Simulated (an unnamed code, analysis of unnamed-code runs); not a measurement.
# Preparing SrMgF4 (Cmc2_1) as a host crystal, part 2 of 2

Before any defect goes in: SrMgF4 (Cmc2_1) at rest, and how it screens a charge.

unnamed code; plane-wave PAW DFT, PBEsol; relaxation of the host's cell and atoms (the session's first sound run).

So far. Step 3 (Dielectric tensors of the host): The principal values of the electronic dielectric tensor are 2.16, 2.21 and 2.24. The principal values of the static dielectric tensor are 7.57, 8.17 and 17.43.

**7. Defect free supercell relaxed from displaced atoms**

This step: plane-wave PAW DFT, PBEsol; relaxation of the defect-free supercell from random displacements, a test of the host's stability (unnamed code).

Contents of pristine.rattled/input.yaml:

```yaml
crystal:
  lattice:
    - [11.7886272435, 0.0, 0.0]
    - [0.0, 0.0, -16.8163336594]
    - [-3.9295424145, 14.4819879401, 0.0]
  atoms:
    - { symbol: Sr, position: [0.2199269542, 0.3202392307, 0.1597808625] }
    - { symbol: Sr, position: [0.1134063792, 0.153572564, 0.3402191375] }
    - { symbol: Mg, position: [0.0279954699, 0.1350248751, 0.0839864097] }
    - { symbol: Mg, position: [0.3053378634, 0.3016915417, 0.4160135903] }
    - { symbol: F, position: [0.0537945378, 0.2306105596, 0.1613836134] }
    - { symbol: F, position: [0.2795387956, 0.063943893, 0.3386163866] }
    - { symbol: F, position: [0.3215843724, 0.1887856608, 0.4647531172] }
    - { symbol: F, position: [0.0117489609, 0.0221189942, 0.0352468828] }
    - { symbol: F, position: [0.0673781641, 0.0709240763, 0.2021344924] }
    - { symbol: F, position: [0.2659551692, 0.237590743, 0.2978655077] }
    - { symbol: F, position: [0.1952761484, 0.1267552641, 0.0858284451] }
    - { symbol: F, position: [0.138057185, 0.2934219308, 0.4141715549] }
    - { symbol: Sr, position: [0.2199269542, 0.3202392307, 0.6597808625] }
    - { symbol: Sr, position: [0.1134063792, 0.153572564, 0.8402191375] }
    - { symbol: Mg, position: [0.0279954699, 0.1350248751, 0.5839864097] }
    - { symbol: Mg, position: [0.3053378634, 0.3016915417, 0.9160135903] }
    - { symbol: F, position: [0.0537945378, 0.2306105596, 0.6613836134] }
    - { symbol: F, position: [0.2795387956, 0.063943893, 0.8386163866] }
    - { symbol: F, position: [0.3215843724, 0.1887856608, 0.9647531172] }
    - { symbol: F, position: [0.0117489609, 0.0221189942, 0.5352468828] }
    - { symbol: F, position: [0.0673781641, 0.0709240763, 0.7021344924] }
    - { symbol: F, position: [0.2659551692, 0.237590743, 0.7978655077] }
    - { symbol: F, position: [0.1952761484, 0.1267552641, 0.5858284451] }
    - { symbol: F, position: [0.138057185, 0.2934219308, 0.9141715549] }
    - { symbol: Sr, position: [0.2199269542, 0.653572564, 0.1597808625] }
    - { symbol: Sr, position: [0.1134063792, 0.4869058974, 0.3402191375] }
    - { symbol: Mg, position: [0.0279954699, 0.4683582084, 0.0839864097] }
    - { symbol: Mg, position: [0.3053378634, 0.6350248751, 0.4160135903] }
    - { symbol: F, position: [0.0537945378, 0.563943893, 0.1613836134] }
    - { symbol: F, position: [0.2795387956, 0.3972772263, 0.3386163866] }
[... 180 atom lines left out ...]
    - { symbol: F, position: [0.9882510391, 0.8554523275, 0.9647531172] }
    - { symbol: F, position: [0.6784156276, 0.6887856608, 0.5352468828] }
    - { symbol: F, position: [0.7340448308, 0.737590743, 0.7021344924] }
    - { symbol: F, position: [0.9326218359, 0.9042574096, 0.7978655077] }
    - { symbol: F, position: [0.861942815, 0.7934219308, 0.5858284451] }
    - { symbol: F, position: [0.8047238516, 0.9600885975, 0.9141715549] }
basis:
  ecutwfc: 420
  xc_grid: 2
hamiltonian:
  xc: pbesol
kpoints:
  mp_grid: { grid: [1, 1, 1] }
scf:
  occupations: { method: fermi_dirac, width: 0.01 }
  max_iter: 80
output:
  forces: true
relax:
  f_tol: 0.01
  max_steps: 120
  random_displacement: { amplitude: 0.08, seed: 57 }
checkpoint:
  write: "../pristine.rattled.run"
  compress: false
  write_wavefunctions: false
  write_every: 100000
```

Run with:

```
> dft run input.yaml --threads 12 --pin off --max-ram 56524MiB --backend cuda --events-out ev --progress --plain --runs-dir out --max-vram 78GiB
```

The log of the run:

```text
[...]
Crystal: 216 atoms, lattice volume = 2870.931 Å³
Basis set: ecut = 420 eV, 56191 PW (Γ), exchange–correlation on 160×240×216 points (8 copies of the dense FFT grid, shifted against one another)
Bands: 1080, of which v1, the nominal top of the filled ones, is band 864 counted from 1 (863 counted from 0)
[...]
k-points: 1
[...]
SCF 1 converged in 7 iterations: F = -310213.349097 eV  dr2 = 1.70e-6
[...]
relax step   1: F+E_penalty+E_count = -310213.34909701 eV  Δ(F+E_penalty+E_count) = +0.000e0 eV  max|allowed force component| = 1.666e0 eV/Å  Δτ_max = 0.0000 Å  (7 SCF iters, dr2 threshold 2.50e-6 eV, [...]
[...]
SCF iter   2: F=—  HF=-310216.521736 eV  |F-HF|=—  |Δ(HF+E_count)|=    1.43e0  Δρ=6.85e-3  dr2=1.11e0  ethr=2.93e-4  ⟨swp⟩=3.0  Hψ=1415  notcnv=0  defer=212
[...]
SCF iter   7: F=-310216.183130 eV  HF=-310216.183124 eV  |F-HF|=5.66e-6  |Δ(HF+E_count)|=   3.10e-5  Δρ=1.40e-5  dr2=5.61e-6  ethr=5.79e-9  ⟨swp⟩=2.0  Hψ=3462  notcnv=0
[...]
SCF 6 converged in 3 iterations: F = -310218.312346 eV  dr2 = 6.58e-9
relax step   6: F+E_penalty+E_count = -310218.31234649 eV  Δ(F+E_penalty+E_count) = +5.763e-9 eV  max|allowed force component| = 4.238e-3 eV/Å  Δτ_max = 0.0000 Å  (3 SCF iters, accepted)
SCF converged after 3 iterations
[...]
```

Wall time 7.8 s (1 × NVIDIA GB200 with 12 threads of Arm Neoverse V2, shared host); peak memory 1.5 GiB; 20 s of CPU time.

Step by step:

```
step  energy less that of the first step (eV)  largest force component (eV/Å)
   1                                   0.0000                          1.6655
   3                                  -4.9509                          0.0540
   5                                  -4.9632                          0.0042
   6                                  -4.9632                          0.0042
```

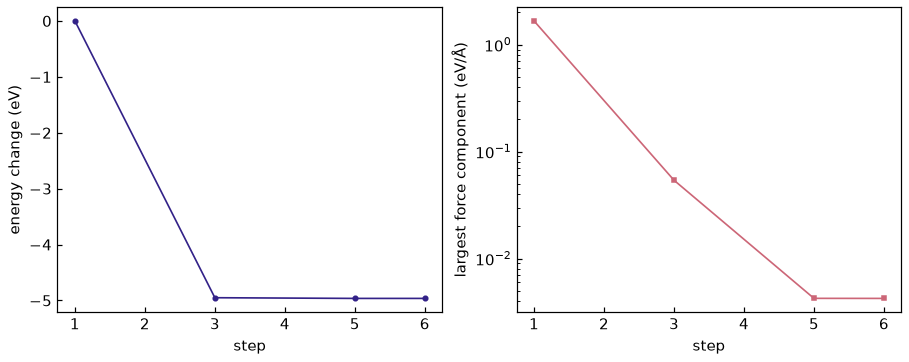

Energy and largest force along the relaxation.

The atoms that moved most (Å, from the sites as typed, ahead of the random displacement, the mean shift of all atoms taken out):

```
atom      dx      dy      dz  length
F191   0.000  -0.016   0.006   0.017
F180  -0.001   0.014   0.008   0.016
F131   0.000   0.010  -0.012   0.016
F167  -0.001   0.012  -0.008   0.014
 F23   0.000  -0.011   0.007   0.013
 F20  -0.012   0.001   0.001   0.012
 F60  -0.001   0.012  -0.003   0.012
F128   0.010  -0.002  -0.002   0.011
```

The relaxation ends 23 meV an atom lower than the displaced start, with a largest force component of 0.0042 eV/Å.

**8. Summary of results**

- primitive cell vectors, lengths: 7.503, 7.503, 5.605 Å
- electronic dielectric constant: principal values (2.16, 2.21, 2.24)
- static dielectric constant: principal values (7.57, 8.17, 17.43)
- gap on the k-mesh of the response run (PBEsol): 6.80 eV
- supercell relaxed in its symmetry less the displaced and relaxed one: -0.001 eV
- energy an atom at the zone centre alone less that on the dense mesh: 0.000 eV

**Reading.** Step 7: The energy fell by 4.963 eV from the randomly displaced start; against the sites as typed, F191 ends farthest off, by 0.02 Å, once the mean shift is taken out. The displaced cell ends within 0.01 eV of the symmetric one relaxed in its symmetry, so no lower structure shows in this supercell. The k-mesh can miss the band edges, so this gap is an upper bound at this level. All at zero temperature.

[Logs are printed without paths, hosts, clocks, repeated set-up lines and the standing remarks that a program may print on its own settings, such as how far it seeks lower states.]

[Hosts, paths, dates, database ids (printed as entryN), source tags and the programs' standing remarks are cut or masked in the printed files.]

[Runs of the host that timed out are not shown.]

[For some hosts the program warned that the k-mesh of the response run may be too coarse for force constants and the static dielectric constant; such warnings are not always shown.]
